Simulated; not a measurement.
# CaZrS3 (Pnma): the dielectric response by several routes

Wanted: ε∞ of CaZrS3 (Pnma) from perturbation theory, a sum over states and the RPA step of G0W0, with cost.

Main program and level: unnamed code; linear response on LDA, plane waves, PAW.

### Step 1. The structure

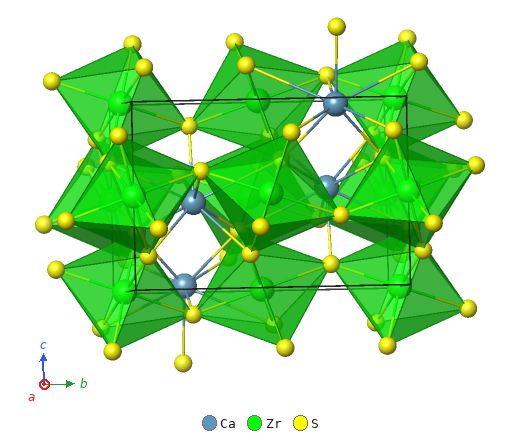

The cell as given, slightly off an axis (calcium blue, zirconium green, sulfur yellow). Some periodic images of atoms are drawn too.

The cell and positions are those that the Materials Project relaxed with its own functionals (PBE, PBE+U or r2SCAN), kept fixed. The default PAW set here is soft_2. Its files were made with PBE.

### Step 2. Response to a homogeneous field

ε∞ sets how strongly the crystal screens. Perturbation theory gives it with local fields and without a sum over empty bands.

This step: dielectric response by perturbation theory, LDA, plane waves, PAW.

input.yaml reads:

```yaml
crystal:
  lattice:
    - [7.082334, 0.0, 0.0]
    - [0.0, 9.662054, 0.0]
    - [0.0, 0.0, 6.5877]
  atoms:
    - { symbol: Ca, position: [0.09278, 0.25, 0.033387] }
    - { symbol: Ca, position: [0.40722, 0.75, 0.533387] }
    - { symbol: Ca, position: [0.59278, 0.25, 0.466613] }
    - { symbol: Ca, position: [0.90722, 0.75, 0.966613] }
    - { symbol: Zr, position: [0.0, 0.0, 0.5] }
    - { symbol: Zr, position: [0.5, 0.0, 0.0] }
    - { symbol: Zr, position: [0.5, 0.5, 0.0] }
    - { symbol: Zr, position: [0.0, 0.5, 0.5] }
    - { symbol: S, position: [0.190566, 0.56411, 0.816615] }
    - { symbol: S, position: [0.309434, 0.43589, 0.316615] }
    - { symbol: S, position: [0.690566, 0.93589, 0.683385] }
    - { symbol: S, position: [0.809434, 0.06411, 0.183385] }
    - { symbol: S, position: [0.809434, 0.43589, 0.183385] }
    - { symbol: S, position: [0.690566, 0.56411, 0.683385] }
    - { symbol: S, position: [0.309434, 0.06411, 0.316615] }
    - { symbol: S, position: [0.190566, 0.93589, 0.816615] }
    - { symbol: S, position: [0.965508, 0.25, 0.625417] }
    - { symbol: S, position: [0.534492, 0.75, 0.125417] }
    - { symbol: S, position: [0.465508, 0.25, 0.874583] }
    - { symbol: S, position: [0.034492, 0.75, 0.374583] }
kpoints:
  mp_grid: { grid: [4, 2, 4] }
hamiltonian:
  xc: lda
scf:
  occupations: { method: fixed }
dielectric: {}
```

Launch:

```
> dft run input.yaml --threads 24 --pin off --max-ram 82944MiB --backend cuda --events-out ev --progress --plain --runs-dir out --devices 1 --max-vram 78GiB
```

Numbers of over 12 decimals in the logs are rounded to 6 here.

The program printed:

```text
GPUs: using 1 of 1 available (devices: 1).
Engine: dft, aarch64-unknown-linux-gnu
Pseudopotentials: kind: paw
Pseudopotential: Ca, paw, valence charge 10, recommended cutoff 420 eV (normal), Ca.paw
Pseudopotential: Zr, paw, valence charge 12, recommended cutoff 420 eV (normal), Zr.paw
Pseudopotential: S, paw, valence charge 6, recommended cutoff 420 eV (normal), S.paw
Functional definition: SPW92
  exchange = slater_x
  correlation = pw_c
[...]
Crystal: 20 atoms, lattice volume = 450.796 Å³
Basis set: ecut = 420 eV, 8793 PW (Γ), exchange–correlation on 96×144×96 points (8 copies of the dense FFT grid, shifted against one another)
Bands: 100, of which v1, the nominal top of the filled ones, is band 80 counted from 1 (79 counted from 0)
Symmetry: 8 space group operations
k-points: 20 of 32 (irreducible under 1 space group operation, time reversal used)
Non-local potential: Ca, projectors of the file, l = 0: 3, l = 1: 2, l = 2: 2
Non-local potential: Zr, projectors of the file, l = 0: 3, l = 1: 2, l = 2: 2, l = 3: 2
Non-local potential: S, projectors of the file, l = 0: 2, l = 1: 2, l = 2: 2
PAW form: soft (Blöchl's): semilocal exchange-correlation on the pseudo side does not see the compensation charge
PAW frozen core: Ca, regenerated for the run's functional, and the local potential with it (the file was generated under x = pbe(κ = 0.804, μ = 0.219515), c = pbe(β = 0.066725))
PAW frozen core: Zr, regenerated for the run's functional, and the local potential with it (the file was generated under x = pbe(κ = 0.804, μ = 0.219515), c = pbe(β = 0.066725))
PAW frozen core: S, regenerated for the run's functional, and the local potential with it (the file was generated under x = pbe(κ = 0.804, μ = 0.219515), c = pbe(β = 0.066725))
PAW one-centre angular grid: Ca, 110 points (default); XC on 64 Gauss nodes
PAW one-centre angular grid: Zr, 590 points (default); XC on 64 Gauss nodes
PAW one-centre angular grid: S, 110 points (default); XC on 64 Gauss nodes
Initial density: superposition of atomic densities (neutral atoms: chi_scale 0, normalization atom), corrected by the library's trained network
Initial wavefunctions: pseudopotential atomic-orbital guess
[...]
Functional: x = slater, c = lda
SCF iter   1: F=—  HF=-33871.036072 eV  |F-HF|=—  |Δ(HF+E_count)|=         —  Δρ=7.19e-3  dr2=3.54e-1  ethr=1.77e-3  ⟨swp⟩=5.2  Hψ=7168  notcnv=0  defer=324
preconditioner: auto → Resta (q_TF=auto, 2.296 Å⁻¹)  ε∞=6.3  [insulator: Δε(μ)=0.983 eV  Ē_g=7.467 eV  n_scr=94 (ndim 8)  ℏωp=17.1 eV  f_vac=0.000  ε∞_Penn≈6.3]
SCF iter   2: F=—  HF=-33870.965885 eV  |F-HF|=—  |Δ(HF+E_count)|=   7.02e-2  Δρ=3.09e-3  dr2=2.98e-2  ethr=2.21e-4  ⟨swp⟩=2.0  Hψ=3077  notcnv=0  defer=352
[...]
SCF iter  10: F=-33870.958974 eV  HF=-33870.958974 eV  |F-HF|=4.37e-11  |Δ(HF+E_count)|=  1.46e-11  Δρ=7.19e-8  dr2=4.84e-11  ethr=1.00e-12  ⟨swp⟩=15.2  Hψ=9720  notcnv=0
SCF 1 converged in 10 iterations: F = -33870.958974 eV  dr2 = 4.84e-11
  greatest PAW one-centre occupation: 0.997 electrons in one spin orbital (limit 2), on the Zr atom at site 4 (counted from 0), in its partial waves of l = 0
the response reads at least the filled bands of the reference SCF and the lowest empty band at each k-point, and that SCF's band table does not vouch for those bands. The notice of the band table in this run's record says why
[...]
DFPT response loops at Γ: preconditioner auto → Resta (q_TF=auto, 2.296 Å⁻¹)  ε∞=7.3 (no band partly filled); β = 1.00, the filter's whole step (`scf.mixing.beta` (0.50) is not read by the response loops at its default; to damp them type it under 1.00, their step now; it binds the ground state too); Broyden in place of MSR1
── the response to a field inside a basis, on 8×6×8 k-points: an SCF that follows is theirs, and a resumed run solves both again ──
[...]
Bands: 81, of which v1, the nominal top of the filled ones, is band 80 counted from 1 (79 counted from 0)
k-points: 48 of 384
[...]
Eigensolver: Dense (48 Hₖ)
SCF iter   1: F=—  HF=-33870.770962 eV  |F-HF|=—  |Δ(HF+E_count)|=         —  Δρ=4.84e-4  dr2=5.15e-4  ethr=1.00e-1
[...]
SCF 1 converged in 5 iterations: F = -33870.770913 eV  dr2 = 4.15e-8
[...]
SCF converged after 10 iterations
[...]
k-point 19: bands = ["-42.1612", "-42.1612", "-42.1612", "-42.1612", "-32.6687", "-32.6687", "-32.6687", "-32.6687", "-20.2607", "-20.2607", "-20.2607", "-20.2607", "-20.2324", "-20.2324", "-20.2324", "-20.2324", "-20.2186", "-20.2186", "-20.2186", "-20.2186", "-13.9530", "-13.9530", "-13.9530", "-13.9530", "-13.9474", "-13.9474", "-13.9474", "-13.9474", "-13.9183", "-13.9183", "-13.9183", "-13.9183", "-4.8643", "- [...]
--- Dielectric response (ions clamped): 3 representative field directions + reference, inside a basis on a mesh of 384 k-points (Σ response iterations 12) ---
  ε∞ (high-frequency dielectric tensor):
       10.325610    -0.000000     0.000000
       -0.000000    10.004292     0.000000
        0.000000     0.000000     9.395527
  Born effective charges Z* (e; rows j = field, columns β = displacement):
    site 0:
         2.53290   -0.00000   -0.22205
        -0.00000    2.44888    0.00000
        -0.12181   -0.00000    2.43576
    site 1:
         2.53290    0.00000    0.22205
        -0.00000    2.44888   -0.00000
         0.12181    0.00000    2.43576
    site 2:
         2.53290   -0.00000    0.22205
        -0.00000    2.44888   -0.00000
         0.12181    0.00000    2.43576
    site 3:
         2.53290   -0.00000   -0.22205
        -0.00000    2.44888    0.00000
        -0.12181   -0.00000    2.43576
    site 4:
         7.61348   -0.11507    0.93407
        -0.44526    7.06606    1.13689
        -1.22566   -1.63208    6.75014
    site 5:
         7.61348   -0.11507   -0.93407
        -0.44526    7.06606   -1.13689
         1.22566    1.63208    6.75014
    site 6:
         7.61348    0.11507   -0.93407
         0.44526    7.06606    1.13689
         1.22566   -1.63208    6.75014
    site 7:
         7.61348    0.11507    0.93407
         0.44526    7.06606   -1.13689
        -1.22566    1.63208    6.75014
    site 8:
        -4.20130    0.15006   -1.93783
         0.16191   -1.93145   -0.00146
        -1.78280    0.00123   -3.51369
    site 9:
        -4.20130    0.15006    1.93783
         0.16191   -1.93145    0.00146
         1.78280   -0.00123   -3.51369
    site 10:
        -4.20130   -0.15006    1.93783
        -0.16191   -1.93145   -0.00146
         1.78280    0.00123   -3.51369
    site 11:
        -4.20130   -0.15006   -1.93783
        -0.16191   -1.93145    0.00146
        -1.78280   -0.00123   -3.51369
    site 12:
        -4.20130    0.15006   -1.93783
[...]
site 13:
[...]
site 14:
[...]
site 15:
[...]
site 16:
        -1.74378   -0.00000   -0.45209
        -0.00000   -5.65204    0.00000
        -0.08847    0.00000   -2.15852
    site 17:
        -1.74378   -0.00000    0.45209
        -0.00000   -5.65204   -0.00000
         0.08847    0.00000   -2.15852
    site 18:
        -1.74378   -0.00000    0.45209
        -0.00000   -5.65204   -0.00000
         0.08847    0.00000   -2.15852
    site 19:
        -1.74378   -0.00000   -0.45209
        -0.00000   -5.65204    0.00000
        -0.08847   -0.00000   -2.15852
  Z* charge neutrality: 3.337e-2 e pre-enforcement
  solved inside a basis spanned on kpoints, on 8×6×8 k-points, which do not settle them: ε∞ is read to err by 1.0e-1, Z* by 1.0e-1 e (field_mesh: kpoints solves on kpoints); Z* is corrected for what the basis lacks
```

The job ended after 15 s (1 × NVIDIA GB200 (shared by 2 runs) with 24 threads of Arm Neoverse V2, shared host; peak memory 8.3 GiB).

Numbers from this step:

| Quantity | Value |
| --- | --- |
| stated error of ε∞ | 0.1 |

One over ε∞ averages 0.10, well under the quarter of exact exchange in PBE0, which by this rule of thumb may open the gap too far.

High-frequency dielectric tensor:

```
10.33  0.00  0.00
 0.00 10.00  0.00
 0.00  0.00  9.40
```

Born effective charge (e), principal values of the symmetric part by kind of site:

| atom | atoms with these values | low | middle | high | mean |
| --- | --- | --- | --- | --- | --- |
| Ca1 | 4 | 2.31 | 2.45 | 2.66 | 2.47 |
| Zr5 | 4 | 6.55 | 7.15 | 7.73 | 7.14 |
| S9 | 8 | -5.75 | -2.05 | -1.85 | -3.22 |
| S17 | 4 | -5.65 | -2.29 | -1.61 | -3.18 |

In full for S9:

```
-4.20  0.15 -1.94
 0.16 -1.93  0.00
-1.78  0.00 -3.51
```

### Step 3. Independent-particle spectrum

The independent-particle spectrum shows where the oscillator strength lies, before excitons and local fields.

This step: independent-particle optics on LDA, plane waves, PAW.

Changes to input.yaml since step 2:

```diff
@@ -27,3 +27,3 @@
 kpoints:
-  mp_grid: { grid: [4, 2, 4] }
+  mp_grid: { grid: [4, 4, 4] }
 hamiltonian:
@@ -32,2 +32,4 @@
   occupations: { method: fixed }
-dielectric: {}
+  n_extra_bands: 309
+output:
+  optics: { e_range: [0, 25], de: 0.1, sigma: 0.2 }
```

The program printed:

```text
[...]
GPUs: using 1 of 1 available (devices: 1).
[...]
concurrent solve slots: 14 of 24 are kept, ahead of what memory takes: no pass of the eigensolver takes more rounds on 14
[...]
Crystal: 20 atoms, lattice volume = 450.796 Å³
Basis set: ecut = 420 eV, 8793 PW (Γ)
Bands: 389, of which v1, the nominal top of the filled ones, is band 80 counted from 1 (79 counted from 0)
[... 1 set-up line as in the run before ...]
[...]
k-points: 27 of 64
[...]
SCF iter   1: F=—  HF=-33871.077943 eV  |F-HF|=—  |Δ(HF+E_count)|=         —  Δρ=7.35e-3  dr2=3.80e-1  ethr=1.77e-3  ⟨swp⟩=4.0  Hψ=37187  notcnv=0  defer=8264
[...]
SCF iter   6: F=—  HF=-33870.991554 eV  |F-HF|=—  |Δ(HF+E_count)|=   2.12e-4  Δρ=1.34e-5  dr2=8.17e-7  ethr=6.43e-9  ⟨swp⟩=2.0  Hψ=6093  notcnv=0  defer=8153
[...]
SCF iter   9: F=—  HF=-33870.991554 eV  |F-HF|=—  |Δ(HF+E_count)|=  4.95e-10  Δρ=3.26e-7  dr2=4.20e-10  ethr=5.31e-12  ⟨swp⟩=2.0  Hψ=3468  notcnv=0  defer=8153
[...]
SCF iter  11: F=-33870.991554 eV  HF=-33870.991554 eV  |F-HF|=7.28e-12  |Δ(HF+E_count)|=  2.18e-11  Δρ=1.28e-8  dr2=3.89e-13  ethr=1.00e-12  ⟨swp⟩=12.9  Hψ=82518  notcnv=0
SCF 1 converged in 11 iterations: F = -33870.991554 eV  dr2 = 3.89e-13
[...]
SCF converged after 11 iterations
[...]
```

The job ended after 33 s (1 × NVIDIA GB200 (shared by 2 runs) with 24 threads; peak memory 9.1 GiB).

Numbers from this step:

```
ε∞ without local fields (xx, yy, zz)                                   : 11.19, 10.85, 10.42
electrons in the f-sum (xx, yy, zz)                                    : 131.5, 131.4, 131.5
bands in the explicit sum (the static value is completed to all bands) : 389
```

The sum gives ε∞ = 11.19, 10.85 and 10.42 without local fields.

The ε₂ has structure finer than the step of the table below, so its rows give means over 2 eV, whole bins alone (the curve runs from 0 to 25 eV). Peaks (eV: height): xx 2.6: 14.0, 6.7: 7.31; yy 2.8: 16.6, 5.6: 7.86; zz 3.0: 13.3, 5.2: 8.02.

Independent particles, no local fields, Gaussian width 0.2 eV. ε₂ against photon energy; means over each step:

| photon energy (eV) | xx | yy | zz |
| --- | --- | --- | --- |
| 2 | 8.34 | 8.14 | 6.96 |
| 4 | 6.58 | 6.77 | 6.63 |
| 6 | 6.73 | 6.84 | 6.89 |
| 8 | 4.52 | 3.91 | 4.59 |
| 10 | 2.84 | 2.92 | 2.78 |
| 12 | 2.20 | 2.16 | 2.14 |
| 14 | 1.27 | 1.34 | 1.37 |
| 16 | 0.607 | 0.587 | 0.576 |
| 18 | 0.262 | 0.279 | 0.265 |
| 20 | 0.135 | 0.138 | 0.142 |
| 22 | 0.141 | 0.125 | 0.130 |
| 24 | 0.181 | 0.228 | 0.230 |

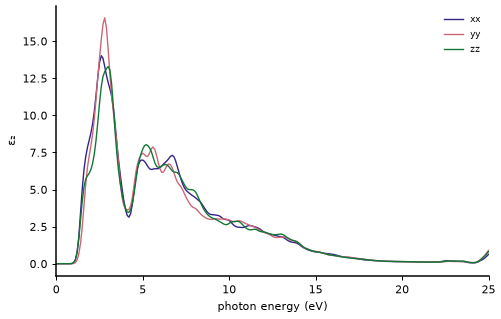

ε₂, plotted against photon energy.

The loss function has structure finer than the step of the table below, so its rows give means over 2.5 eV, whole bins alone (the curve runs from 0 to 25 eV). Peaks (eV: height): xx 18.10: 4.07; yy 18.20: 3.84; zz 18.10: 3.87.

Independent particles, no local fields, Gaussian width 0.2 eV. Loss function against photon energy; means over each step:

| photon energy (eV) | xx | yy | zz |
| --- | --- | --- | --- |
| 2.5 | 0.0603 | 0.0559 | 0.0594 |
| 5.0 | 0.137 | 0.134 | 0.126 |
| 7.5 | 0.189 | 0.220 | 0.190 |
| 10.0 | 0.338 | 0.341 | 0.348 |
| 12.5 | 0.442 | 0.456 | 0.452 |
| 15.0 | 0.838 | 0.842 | 0.815 |
| 17.5 | 2.78 | 2.73 | 2.78 |
| 20.0 | 0.995 | 0.918 | 0.920 |
| 22.5 | 0.241 | 0.198 | 0.212 |

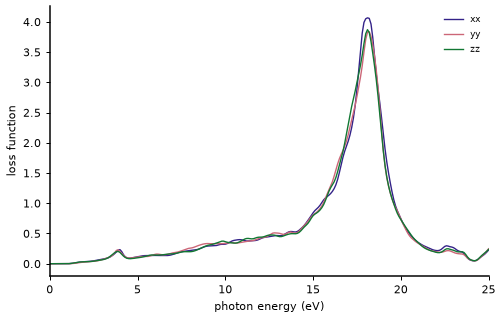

Loss function against photon energy.

### Step 4. RPA screening from the G0W0 run

Now the one-shot GW correction: screening in the RPA, then the self-energy of the levels asked for.

This step: G0W0 on LDA, plane waves, PAW.

Changes to input.yaml since step 3:

```diff
@@ -27,3 +27,3 @@
 kpoints:
-  mp_grid: { grid: [4, 4, 4] }
+  mp_grid: { grid: [2, 2, 2] }
 hamiltonian:
@@ -32,4 +32,7 @@
   occupations: { method: fixed }
-  n_extra_bands: 309
-output:
-  optics: { e_range: [0, 25], de: 0.1, sigma: 0.2 }
+gw:
+  n_empty_bands: 873
+  ecut_chi: 90.0
+  qp_bands: [v4, c4]
+  qp_kpoints: band_edges
+  screening: { model: contour_deformation }
```

The program printed:

```text
GPUs: using 1 of 1 available (devices: 1).
[...]
Crystal: 20 atoms, lattice volume = 450.796 Å³
Basis set: ecut = 420 eV, 8793 PW (Γ)
Bands: 100, of which v1, the nominal top of the filled ones, is band 80 counted from 1 (79 counted from 0)
[... 1 set-up line as in the run before ...]
[...]
k-points: 8
[...]
2    83      8.5042   -10.2949    -4.6699   -15.6748  0.7261     9.2343     9.2142  root *
     2    84      8.5042   -10.2949    -4.6699   -15.6748  0.7261     9.2343     9.2142  root *
[...]
7    81      8.4521   -10.1849    -4.6401   -15.5142  0.7270     9.1598     9.1414  root
     7    82      8.4521   -10.1849    -4.6401   -15.5142  0.7270     9.1598     9.1414  root
     7    83      8.4521   -10.1849    -4.6401   -15.5142  0.7270     9.1598     9.1414  root
     7    84      8.4521   -10.1849    -4.6401   -15.5142  0.7270     9.1598     9.1414  root
[key lines of the parts left out:]
SCF converged after 7 iterations
```

It took 16 s on 1 × NVIDIA GB200 (shared by 2 runs) with 24 threads; peak memory 3.6 GiB; 49 s of CPU time.

This step gave:

| Quantity | Value |
| --- | --- |
| bands summed | 953 |
| RPA ε∞ on this mesh (eigenvalues) | 11.56, 11.94, 14.63 |
| plane waves in the screening matrix | 879 |
| G0W0 gap on the mesh | 2.002 eV |
| k of the valence top | 0, 0, 0 |
| k of the conduction bottom | 0, 0, 0 |
| starting gap on the mesh | 1.092 eV |
| least direct G0W0 gap on the computed points | 2.002 eV |

The gap on the mesh goes from 1.09 eV to 2.00 eV, a correction of +0.91 eV. Between the two edge states, bare exchange in place of the xc potential would open the gap by 7.56 eV, and correlation takes back 6.65 eV.

Mean over the mesh in bins of 0.25 1/Å. Static inverse dielectric function, diagonal against length of q+G:

| length of q+G (Å⁻¹) | static inverse dielectric function, diagonal |
| --- | --- |
| 0.33 | 0.142 |
| 0.53 | 0.183 |
| 0.73 | 0.242 |
| 1.02 | 0.325 |
| 1.27 | 0.400 |
| 1.48 | 0.461 |
| 1.73 | 0.533 |
| 2.00 | 0.603 |
| 2.26 | 0.666 |
| 2.51 | 0.714 |
| 2.75 | 0.753 |
| 3.01 | 0.789 |
| 3.26 | 0.821 |
| 3.50 | 0.848 |
| 3.74 | 0.874 |
| 4.00 | 0.897 |
| 4.26 | 0.918 |
| 4.50 | 0.934 |
| 4.74 | 0.948 |

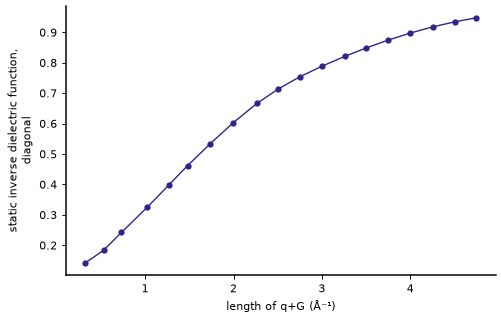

Static inverse dielectric function, diagonal, plotted against length of q+G.

### Step 5. The values together

Times are wall times on 1 × NVIDIA GB200 (shared by 2 runs) with 24 threads of Arm Neoverse V2, shared host, good to a factor of about two.

| method | mesh | ε∞, low | middle | high | mean | time |
| --- | --- | --- | --- | --- | --- | --- |
| perturbation theory (local fields and xc kernel) | 4×2×4 (response on 384 points) | 9.40 | 10.00 | 10.33 | 9.91 | 15 s |
| sum over states (no local fields) | 4×4×4 | 10.42 | 10.85 | 11.19 | 10.82 | 33 s |
| RPA with local fields, on the GW mesh | 2×2×2 | 11.56 | 11.94 | 14.63 | 12.71 | 16 s |

### Step 6. Outcome

* perturbation theory (local fields and xc kernel): 9.40, 10.00, 10.33
* sum over states (no local fields): 10.42, 10.85, 11.19
* RPA with local fields, on the GW mesh: 11.56, 11.94, 14.63

Mean Born effective charge: Ca1 2.47, Zr5 7.14, S9 -3.22, S17 -3.18 e. The most distinct maxima of the ε₂ (xx) lie at 2.6 and 6.7 eV, the highest at 2.6 eV. The loss function (xx) has its highest peak at 18.1 eV. The sum without local fields gives 10.82 in the mean against 9.91 by perturbation theory; local fields lower ε∞ and the xc kernel gives part of it back, though the sum also carries the error of its own mesh. The RPA values on the 2×2×2 mesh average 1.28 times those of perturbation theory (means 12.71 and 9.91, which can hide unlike anisotropies). Without the xc kernel RPA should lie a little lower; it lies higher here. Perturbation theory sums its response on a denser mesh of its own, so the coarser sum of the GW run is the likely cause. LDA usually puts the gap too low, which tends to raise ε∞. Ions are clamped, so the lattice part of the static constant is not in these numbers.

[Paths, hosts, dates, memory and timing lines, banners, echoed tables and standing remarks are left out of the program output.]

[Logs are printed without paths, hosts, clocks, repeated set-up lines and the standing remarks that a program may print on its own settings, such as how far it seeks lower states.]

[Runs of the session that timed out or met a known fault of the program may be left out.]

[Cells called generated may have been cut or substituted from an entry of the Crystallography Open Database or the Materials Project.]

[Hosts, paths, dates, database ids (printed as entryN), source tags and the programs' standing remarks are cut or masked in the printed files.]
